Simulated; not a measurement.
Run report: C$_{4}$H$_{3}$FSe, molecular dynamics (part 1 of 2)

System: C$_{4}$H$_{3}$FSe, SMILES Fc1ccc[se]1.
Method: RKS revPBE/def2-SVP.

The geometry comes from this level: PBE0-D4/def2-TZVP. Figures and captions count atoms from 1; the log counts them from 0 in places.

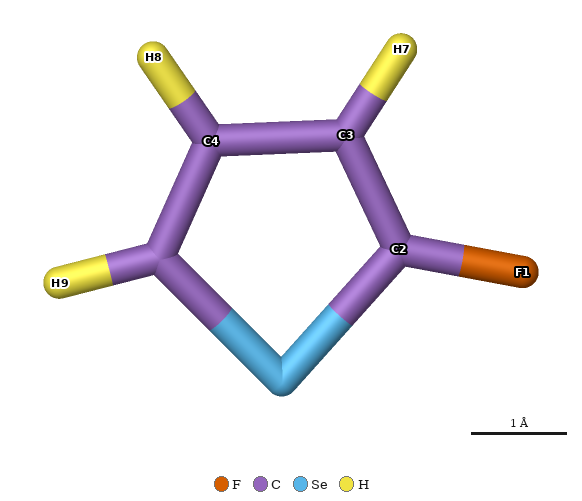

Figure 1. The input geometry (stick view, seen at a tilt; atoms are numbered from 1 in the order of the input).

Results in brief:

| quantity | value |
| --- | --- |
| outcome | finished |
| mean temperature over the second half | 434 K |
| trajectory | 50 steps, 25 fs |
| ensemble | nve |
| temperature in the input | 700 K |
| time step | 0.5 fs |
| potential energy (last step) | −72241.5811 eV |
| SCF solution under orbital rotations (last step) | stable |
| largest force (length of the vector) (last step) | 3.063 eV/Å |
| dipole moment (last step) | 1.05 D |
| hardware | 4 threads of Intel Xeon @ 2.90GHz, 15 GiB of memory available, shared host |
| wall time | 79 s (CPU time 4.8 min) |
| peak memory | 0.2 GiB |

So short a trajectory is not equilibrated.

Input:
```yaml
crystal:
  periodic: [false, false, false]
  atoms:
    - {symbol: F, position_ang: [2.178194, 0.633967, -1.397907]}
    - {symbol: C, position_ang: [1.056789, 0.435288, -0.722523]}
    - {symbol: C, position_ang: [0.686163, -0.713365, -0.116977]}
    - {symbol: C, position_ang: [-0.579288, -0.616596, 0.531893]}
    - {symbol: C, position_ang: [-1.195299, 0.586029, 0.439857]}
    - {symbol: Se, position_ang: [-0.188971, 1.808326, -0.534757]}
    - {symbol: H, position_ang: [1.300019, -1.603994, -0.133715]}
    - {symbol: H, position_ang: [-1.019892, -1.450563, 1.064144]}
    - {symbol: H, position_ang: [-2.149213, 0.874707, 0.852784]}
basis:
  gaussian: {orbitals: def2-SVP}
hamiltonian: {xc: {name: revPBE}}
md: {timestep: 0.5 fs, n_steps: 50, ensemble: nve, temperature: 700, initial_velocities: maxwell_boltzmann, seed: 250}
```

Command:
```bash
dft run in.yaml --threads 4 --pin off --events-out ev --progress --plain --max-ram 10444MiB
```

Log:
```
Functional definition: revPBE
  name "revPBE"
  cite "Zhang & Yang, Phys. Rev. Lett. 80, 890 (1998) doi:10.1103/PhysRevLett.80.890"
  cite "Perdew, Burke & Ernzerhof, Phys. Rev. Lett. 77, 3865 (1996) doi:10.1103/PhysRevLett.77.3865"
  parameter kappa = 1.245
  parameter beta = 0.06672455060314922
  exchange = pbe_x(kappa = kappa, mu = beta*pi^2/3)
  correlation = pbe_c(beta = beta)
1300 factors; their error is unknown
mean field evaluation 1: about -72225.9123 eV, gradient 7.7e1 eV
mean field evaluation 2: about -72130.8474 eV, gradient 1.7e2 eV
mean field evaluation 4: about -72238.4584 eV, gradient 3.6e1 eV
mean field evaluation 8: about -72242.0021 eV, gradient 3.5e-1 eV
mean field evaluation 16: about -72241.8502 eV, gradient 1.7e-3 eV
mean field -72241.85017923 eV, -2654.8390268019 hartree, gradient 2.2e-5 eV, S^2 0.000000; 0 other end points of the search recorded, 0 dependent functions left out
the calculation of the forces begins
reference -72241.85021320 eV, -2654.8390280503 hartree; 35, 35 occupied and 82, 82 virtual orbitals, 1300 factors
md step     0: t =     0.00 fs  T =   700.0 K  F+E_penalty+E_count = -72241.85017923 eV  E_kin = 0.633374 eV  conserved = -72241.21680523 eV  (33 SCF iters)
these checks for a lower state are left out or cut short: starts, cluster_reference, orbital_swaps, neighbouring_geometries, increment
1300 factors; their error is unknown
mean field -72241.86652030 eV, -2654.8396273253 hartree, gradient 2.2e-5 eV, S^2 0.000000; 0 other end points of the search recorded, 0 dependent functions left out
the calculation of the forces begins
reference -72241.86655440 eV, -2654.8396285785 hartree; 35, 35 occupied and 82, 82 virtual orbitals, 1300 factors
md step     1: t =     0.50 fs  T =   717.8 K  F+E_penalty+E_count = -72241.86652030 eV  E_kin = 0.649477 eV  conserved = -72241.21704368 eV  (34 SCF iters)
[... from here on the SCF iterations and repeated set-up lines of each step are left out, up to the last step ...]
md step     2: t =     1.00 fs  T =   716.7 K  F+E_penalty+E_count = -72241.86554730 eV  E_kin = 0.648505 eV  conserved = -72241.21704278 eV  (34 SCF iters)
md step     3: t =     1.50 fs  T =   696.8 K  F+E_penalty+E_count = -72241.84734899 eV  E_kin = 0.630508 eV  conserved = -72241.21684073 eV  (33 SCF iters)
md step     4: t =     2.00 fs  T =   661.6 K  F+E_penalty+E_count = -72241.81517047 eV  E_kin = 0.598650 eV  conserved = -72241.21652008 eV  (34 SCF iters)
md step     5: t =     2.50 fs  T =   616.7 K  F+E_penalty+E_count = -72241.77415436 eV  E_kin = 0.557988 eV  conserved = -72241.21616633 eV  (34 SCF iters)
md step     6: t =     3.00 fs  T =   568.2 K  F+E_penalty+E_count = -72241.72997804 eV  E_kin = 0.514125 eV  conserved = -72241.21585264 eV  (34 SCF iters)
md step     7: t =     3.50 fs  T =   521.7 K  F+E_penalty+E_count = -72241.68768837 eV  E_kin = 0.472058 eV  conserved = -72241.21563037 eV  (34 SCF iters)
md step     8: t =     4.00 fs  T =   481.1 K  F+E_penalty+E_count = -72241.65084455 eV  E_kin = 0.435311 eV  conserved = -72241.21553339 eV  (34 SCF iters)
md step     9: t =     4.50 fs  T =   448.0 K  F+E_penalty+E_count = -72241.62096892 eV  E_kin = 0.405394 eV  conserved = -72241.21557530 eV  (34 SCF iters)
md step    10: t =     5.00 fs  T =   421.7 K  F+E_penalty+E_count = -72241.59734573 eV  E_kin = 0.381601 eV  conserved = -72241.21574432 eV  (34 SCF iters)
md step    11: t =     5.50 fs  T =   399.2 K  F+E_penalty+E_count = -72241.57724610 eV  E_kin = 0.361249 eV  conserved = -72241.21599756 eV  (34 SCF iters)
md step    12: t =     6.00 fs  T =   376.2 K  F+E_penalty+E_count = -72241.55666818 eV  E_kin = 0.340412 eV  conserved = -72241.21625647 eV  (35 SCF iters)
md step    13: t =     6.50 fs  T =   348.4 K  F+E_penalty+E_count = -72241.53161816 eV  E_kin = 0.315201 eV  conserved = -72241.21641672 eV  (35 SCF iters)
md step    14: t =     7.00 fs  T =   313.2 K  F+E_penalty+E_count = -72241.49974972 eV  E_kin = 0.283370 eV  conserved = -72241.21637924 eV  (35 SCF iters)
md step    15: t =     7.50 fs  T =   271.6 K  F+E_penalty+E_count = -72241.46185994 eV  E_kin = 0.245758 eV  conserved = -72241.21610146 eV  (35 SCF iters)
md step    16: t =     8.00 fs  T =   228.6 K  F+E_penalty+E_count = -72241.42246017 eV  E_kin = 0.206813 eV  conserved = -72241.21564679 eV  (35 SCF iters)
md step    17: t =     8.50 fs  T =   191.8 K  F+E_penalty+E_count = -72241.38872142 eV  E_kin = 0.173537 eV  conserved = -72241.21518476 eV  (36 SCF iters)
md step    18: t =     9.00 fs  T =   169.0 K  F+E_penalty+E_count = -72241.36782137 eV  E_kin = 0.152898 eV  conserved = -72241.21492320 eV  (36 SCF iters)
md step    19: t =     9.50 fs  T =   164.5 K  F+E_penalty+E_count = -72241.36379354 eV  E_kin = 0.148805 eV  conserved = -72241.21498818 eV  (33 SCF iters)
md step    20: t =    10.00 fs  T =   177.1 K  F+E_penalty+E_count = -72241.37562773 eV  E_kin = 0.160281 eV  conserved = -72241.21534656 eV  (35 SCF iters)
md step    21: t =    10.50 fs  T =   201.1 K  F+E_penalty+E_count = -72241.39775333 eV  E_kin = 0.181922 eV  conserved = -72241.21583106 eV  (36 SCF iters)
md step    22: t =    11.00 fs  T =   228.0 K  F+E_penalty+E_count = -72241.42254352 eV  E_kin = 0.206297 eV  conserved = -72241.21624642 eV  (35 SCF iters)
md step    23: t =    11.50 fs  T =   250.7 K  F+E_penalty+E_count = -72241.44331779 eV  E_kin = 0.226853 eV  conserved = -72241.21646503 eV  (36 SCF iters)
md step    24: t =    12.00 fs  T =   265.2 K  F+E_penalty+E_count = -72241.45638595 eV  E_kin = 0.239927 eV  conserved = -72241.21645895 eV  (36 SCF iters)
md step    25: t =    12.50 fs  T =   271.1 K  F+E_penalty+E_count = -72241.46158200 eV  E_kin = 0.245306 eV  conserved = -72241.21627605 eV  (36 SCF iters)
md step    26: t =    13.00 fs  T =   271.4 K  F+E_penalty+E_count = -72241.46159496 eV  E_kin = 0.245595 eV  conserved = -72241.21599970 eV  (36 SCF iters)
md step    27: t =    13.50 fs  T =   270.8 K  F+E_penalty+E_count = -72241.46070841 eV  E_kin = 0.244996 eV  conserved = -72241.21571236 eV  (35 SCF iters)
md step    28: t =    14.00 fs  T =   274.1 K  F+E_penalty+E_count = -72241.46346580 eV  E_kin = 0.247982 eV  conserved = -72241.21548390 eV  (36 SCF iters)
md step    29: t =    14.50 fs  T =   285.3 K  F+E_penalty+E_count = -72241.47351710 eV  E_kin = 0.258151 eV  conserved = -72241.21536592 eV  (36 SCF iters)
md step    30: t =    15.00 fs  T =   306.6 K  F+E_penalty+E_count = -72241.49276215 eV  E_kin = 0.277373 eV  conserved = -72241.21538896 eV  (36 SCF iters)
md step    31: t =    15.50 fs  T =   337.4 K  F+E_penalty+E_count = -72241.52085119 eV  E_kin = 0.305294 eV  conserved = -72241.21555764 eV  (35 SCF iters)
md step    32: t =    16.00 fs  T =   375.0 K  F+E_penalty+E_count = -72241.55511780 eV  E_kin = 0.339273 eV  conserved = -72241.21584505 eV  (34 SCF iters)
md step    33: t =    16.50 fs  T =   414.3 K  F+E_penalty+E_count = -72241.59103538 eV  E_kin = 0.374848 eV  conserved = -72241.21618690 eV  (35 SCF iters)
md step    34: t =    17.00 fs  T =   449.6 K  F+E_penalty+E_count = -72241.62326070 eV  E_kin = 0.406775 eV  conserved = -72241.21648555 eV  (35 SCF iters)
md step    35: t =    17.50 fs  T =   475.8 K  F+E_penalty+E_count = -72241.64717750 eV  E_kin = 0.430546 eV  conserved = -72241.21663150 eV  (34 SCF iters)
md step    36: t =    18.00 fs  T =   490.7 K  F+E_penalty+E_count = -72241.66057195 eV  E_kin = 0.444023 eV  conserved = -72241.21654884 eV  (34 SCF iters)
md step    37: t =    18.50 fs  T =   495.7 K  F+E_penalty+E_count = -72241.66474395 eV  E_kin = 0.448495 eV  conserved = -72241.21624868 eV  (34 SCF iters)
md step    38: t =    19.00 fs  T =   495.6 K  F+E_penalty+E_count = -72241.66427446 eV  E_kin = 0.448422 eV  conserved = -72241.21585239 eV  (34 SCF iters)
md step    39: t =    19.50 fs  T =   496.9 K  F+E_penalty+E_count = -72241.66514618 eV  E_kin = 0.449596 eV  conserved = -72241.21554977 eV  (34 SCF iters)
md step    40: t =    20.00 fs  T =   504.4 K  F+E_penalty+E_count = -72241.67189731 eV  E_kin = 0.456402 eV  conserved = -72241.21549510 eV  (34 SCF iters)
md step    41: t =    20.50 fs  T =   519.0 K  F+E_penalty+E_count = -72241.68532650 eV  E_kin = 0.469611 eV  conserved = -72241.21571578 eV  (34 SCF iters)
md step    42: t =    21.00 fs  T =   537.1 K  F+E_penalty+E_count = -72241.70208713 eV  E_kin = 0.485986 eV  conserved = -72241.21610114 eV  (34 SCF iters)
md step    43: t =    21.50 fs  T =   552.4 K  F+E_penalty+E_count = -72241.71632662 eV  E_kin = 0.499849 eV  conserved = -72241.21647786 eV  (34 SCF iters)
md step    44: t =    22.00 fs  T =   558.8 K  F+E_penalty+E_count = -72241.72228842 eV  E_kin = 0.505584 eV  conserved = -72241.21670486 eV  (34 SCF iters)
md step    45: t =    22.50 fs  T =   552.3 K  F+E_penalty+E_count = -72241.71648115 eV  E_kin = 0.499757 eV  conserved = -72241.21672437 eV  (34 SCF iters)
md step    46: t =    23.00 fs  T =   532.8 K  F+E_penalty+E_count = -72241.69862102 eV  E_kin = 0.482064 eV  conserved = -72241.21655688 eV  (34 SCF iters)
md step    47: t =    23.50 fs  T =   503.0 K  F+E_penalty+E_count = -72241.67136559 eV  E_kin = 0.455096 eV  conserved = -72241.21626928 eV  (34 SCF iters)
md step    48: t =    24.00 fs  T =   467.9 K  F+E_penalty+E_count = -72241.63929660 eV  E_kin = 0.423354 eV  conserved = -72241.21594289 eV  (34 SCF iters)
md step    49: t =    24.50 fs  T =   433.2 K  F+E_penalty+E_count = -72241.60763907 eV  E_kin = 0.391986 eV  conserved = -72241.21565300 eV  (34 SCF iters)
these checks for a lower state are left out or cut short: starts, cluster_reference, orbital_swaps, neighbouring_geometries, increment
1300 factors; their error is unknown
mean field evaluation 416: about -72241.5810 eV, gradient 1.1e-4 eV
mean field -72241.58104400 eV, -2654.8291362648 hartree, gradient 2.3e-5 eV, S^2 0.000000; 0 other end points of the search recorded, 0 dependent functions left out
the calculation of the forces begins
reference -72241.58107823 eV, -2654.8291375227 hartree; 35, 35 occupied and 82, 82 virtual orbitals, 1300 factors
1300 factors; their error is unknown
mean field -72241.58104400 eV, -2654.8291362648 hartree, gradient 2.4e-5 eV, S^2 0.000000; 1 other end points of the search recorded, 0 dependent functions left out
the calculation of the forces begins
reference -72241.58107823 eV, -2654.8291375227 hartree; 35, 35 occupied and 82, 82 virtual orbitals, 1300 factors
md step    50: t =    25.00 fs  T =   404.0 K  F+E_penalty+E_count = -72241.58104400 eV  E_kin = 0.365584 eV  conserved = -72241.21545997 eV  (34 SCF iters)
```

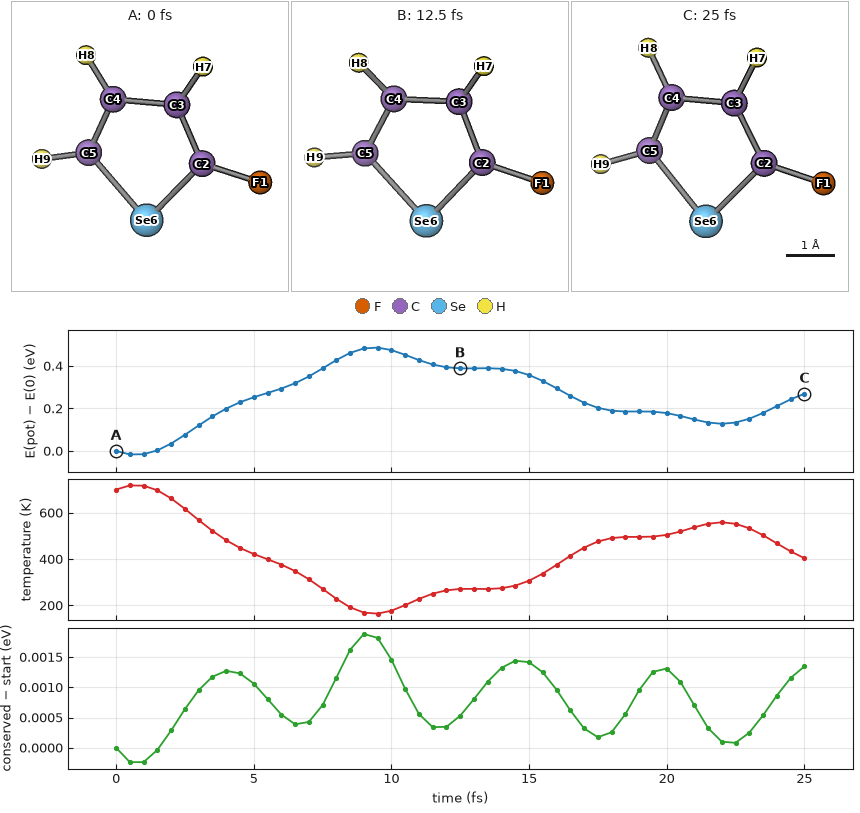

Figure 2. Frames of the molecular dynamics (ball-and-stick, seen at a tilt) above the curves, on which the letters mark them. The trajectory kept here has 51 frames over 25 fs. The temperature starts at 700 K, ranges from 164 to 718 K and averages 434 K over the second half. The potential energy ends 0.269 eV above its first value. The conserved quantity stays within 0.0021 eV. After an unweighted best fit of the last frame on the first, the root-mean-square displacement is 0.10 Å.

```
Total energy: -72241.58107823 eV, -2654.8291375227 hartree
Atom 0 at     2.247930     0.660088    -1.401680 Å, force    -0.243235    -0.512890     0.163545 eV/Å
Atom 1 at     1.094014     0.390395    -0.777319 Å, force    -1.126038    -0.125946     0.862277 eV/Å
Atom 2 at     0.634963    -0.762876    -0.105262 Å, force     2.732498    -0.945397    -1.009317 eV/Å
Atom 3 at    -0.608081    -0.664657     0.537769 Å, force    -0.608270    -0.937598     1.699615 eV/Å
Atom 4 at    -1.166886     0.578716     0.505747 Å, force    -1.425636     1.294726    -0.492752 eV/Å
Atom 5 at    -0.202692     1.826974    -0.540793 Å, force     0.625441    -0.856066    -0.037264 eV/Å
Atom 6 at     1.200910    -1.756586     0.012077 Å, force    -0.297679     1.395012    -0.504017 eV/Å
Atom 7 at    -0.950184    -1.524691     1.218810 Å, force     0.026077     1.053825    -1.047591 eV/Å
Atom 8 at    -2.188132     0.932881     0.754499 Å, force     0.316844    -0.365666     0.365504 eV/Å
Dipole moment:    -0.172830    -0.063774     0.117901 e Å
```

Trajectory as extended XYZ (Å, eV, eV/Å), 22 of the 51 frames kept, from step=0 to step=50:
```
9
Properties=species:S:1:pos:R:3:forces:R:3 step=0 time_fs=0.0 energy=-72241.85018 temperature=700.0
F     2.1782    0.6340   -1.3979    0.6479   0.1499  -0.4026
C     1.0568    0.4353   -0.7225    0.4010   0.5231  -0.4010
C     0.6862   -0.7134   -0.1170   -0.2020  -0.7537   0.3754
C    -0.5793   -0.6166    0.5319    0.2341  -0.7204   0.1280
C    -1.1953    0.5860    0.4399   -0.3813   0.6175  -0.0122
Se   -0.1890    1.8083   -0.5348   -0.1995   0.9803  -0.2386
H     1.3000   -1.6040   -0.1337    0.3521  -0.5024  -0.0130
H    -1.0199   -1.4506    1.0641   -0.2571  -0.4845   0.3097
H    -2.1492    0.8747    0.8528   -0.5952   0.1902   0.2542
9
Properties=species:S:1:pos:R:3:forces:R:3 step=2 time_fs=1.0 energy=-72241.86555 temperature=716.7
F     2.1782    0.6347   -1.3954    0.8815   0.2001  -0.5740
C     1.0606    0.4332   -0.7294   -0.0409   0.2138   0.0065
C     0.6911   -0.7220   -0.1162    0.2736  -0.9254   0.1297
C    -0.5734   -0.6095    0.5367   -0.3363  -1.2998   0.3520
C    -1.2041    0.5936    0.4445    0.0143   0.2131  -0.0274
Se   -0.1894    1.8085   -0.5351   -0.2005   0.9718  -0.1996
H     1.3251   -1.6289   -0.1707   -0.2329   0.1978   0.1225
H    -1.0644   -1.4690    1.0335    0.1934   0.1477   0.0022
H    -2.1690    0.8454    0.8579   -0.5522   0.2809   0.1881
```
